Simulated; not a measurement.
**MnBe$_{3}$ (interface cell): density, localisation and related maps**

Input

```
crystal:
  lattice:
    - [3.2489387191, 0.0, 0.0]
    - [0.0, 3.2489387191, 0.0]
    - [0.0, 0.0, 13.1009187964]
  atoms:
    - { symbol: Be, position: [0.0, 0.5, 0.1312150954] }
    - { symbol: Be, position: [0.5, 0.0, 0.1314181822] }
    - { symbol: Be, position: [0.5, 0.5, 0.0006219513] }
    - { symbol: Mn, position: [0.0, 0.0, 0.0112136873], spin: 1.57 }
    - { symbol: Be, position: [0.0, 0.5, 0.3767175794] }
    - { symbol: Be, position: [0.5, 0.0, 0.3815642665] }
    - { symbol: Be, position: [0.5, 0.5, 0.2602744416] }
    - { symbol: Mn, position: [0.0, 0.0, 0.2516551518], spin: 0.98 }
    - { symbol: Be, position: [0.0, 0.5, 0.6147255584] }
    - { symbol: Mn, position: [0.5, 0.0, 0.6233448482], spin: 0.98 }
    - { symbol: Be, position: [0.5, 0.5, 0.4982824206] }
    - { symbol: Be, position: [0.0, 0.0, 0.4934357335] }
    - { symbol: Be, position: [0.0, 0.5, 0.8743780487] }
    - { symbol: Mn, position: [0.5, 0.0, 0.8637863127], spin: 1.57 }
    - { symbol: Be, position: [0.5, 0.5, 0.7437849046] }
    - { symbol: Be, position: [0.0, 0.0, 0.7435818178] }
basis:
  ecutwfc: 420
kpoints:
  mp_grid: { grid: [16, 16, 6] }
hamiltonian:
  xc: pbe
scf:
  occupations: { method: gaussian, width: 0.1 }
  lower_state_search: "off"
output:
  forces: true
  stress: true
  eigenvalues: true
  populations: true
  write_density: true
  write_potential: true
  elf: true
  volumetric_format: npy
magnetization:
  spin_polarized: true
```

Command:

```sh
dft run input.yaml --threads 4 --pin off --max-ram 9216MiB --backend cpu --events-out ev --progress --plain --runs-dir out
```

Spin-polarised.

These are results of an electronic-structure code, DFT PBE, scalar-relativistic, plane waves, PAW, not measurements.

Core electrons are frozen (PAW), and the valence fields are smoothed inside the atomic spheres.

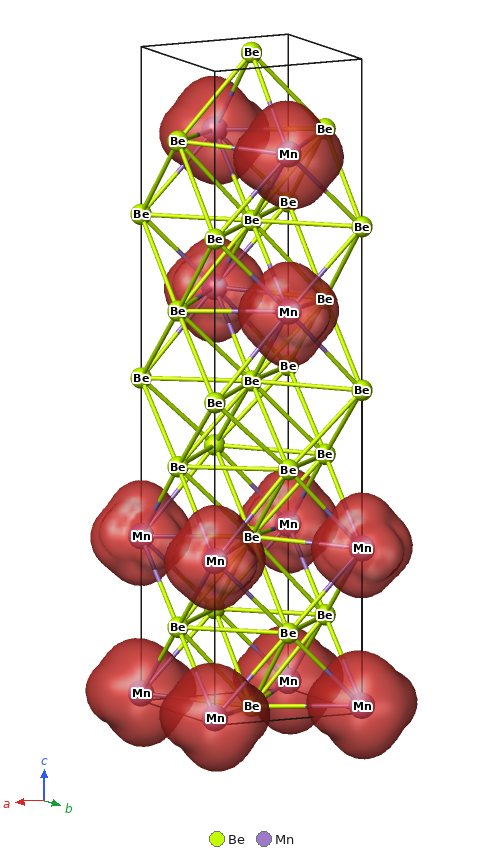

Figure 1. Isosurface of the spin density at +0.04 e/Å³ (red), seen at an oblique angle. Sticks mark near contacts.

Which atoms carry the moments, and with what signs?

Answer. The spin density sits on Mn: +1.4 μB (×2) and +0.8 μB (×2) in one cell of 16 atoms, with smaller moments on Be (up to −0.06 μB): parallel moments (a ferromagnetic arrangement) in this solution. The cell of the calculation (16 atoms) carries 4.3 μB of net spin moment.

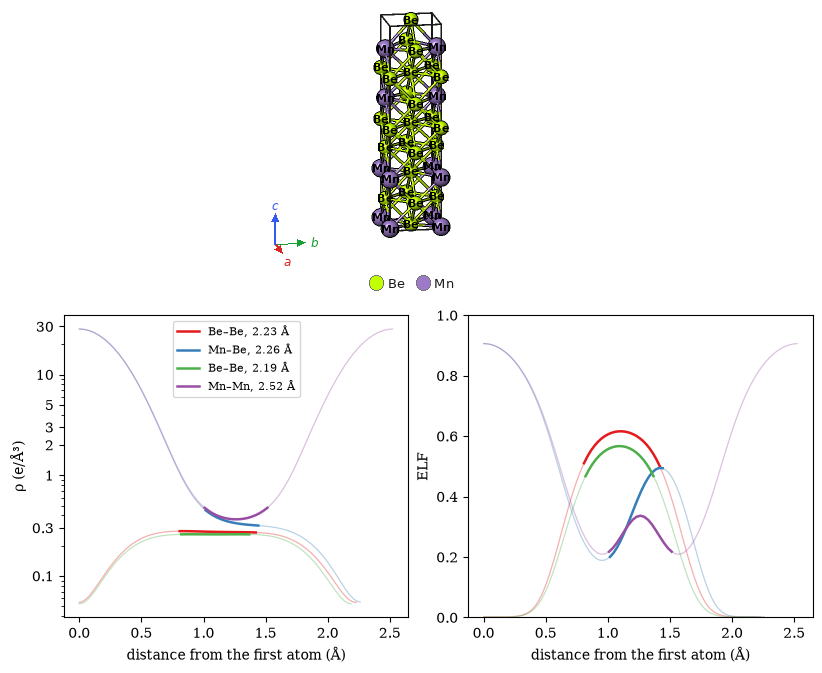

Figure 2. Valence electron density and electron localisation function along straight lines between neighbouring atoms. Thin, pale parts lie inside the atomic spheres. The structure is drawn too.

Compare the contacts.

Answer. Be–Be (2.23 Å): the density is about 0.27 e/Å³ at the midpoint; the ELF peaks at about 0.60 between the atoms.
Mn–Be (2.26 Å): ρ at the midpoint is about 0.37 e/Å³; the ELF is about 0.30 at the midpoint; no localised pair shows between them.
Be–Be (2.19 Å): ρ is about 0.26 e/Å³ halfway; the ELF reaches about 0.55 near the midpoint.
Mn–Mn (2.52 Å): the density is about 0.36 e/Å³ at the midpoint; the ELF is about 0.35 at the midpoint.

Does the calculation make it a metal, or give it a gap?

Answer. It is metallic or semimetallic at this level of theory: no gap opens.

Run time: the PBE single point behind this (16 atoms in its input) took 2 min of wall time on 4 threads of Intel Xeon 6975P-C (Granite Rapids), with a peak memory of 3.2 GiB. The host was shared, so the time is rough. The program was a development build.
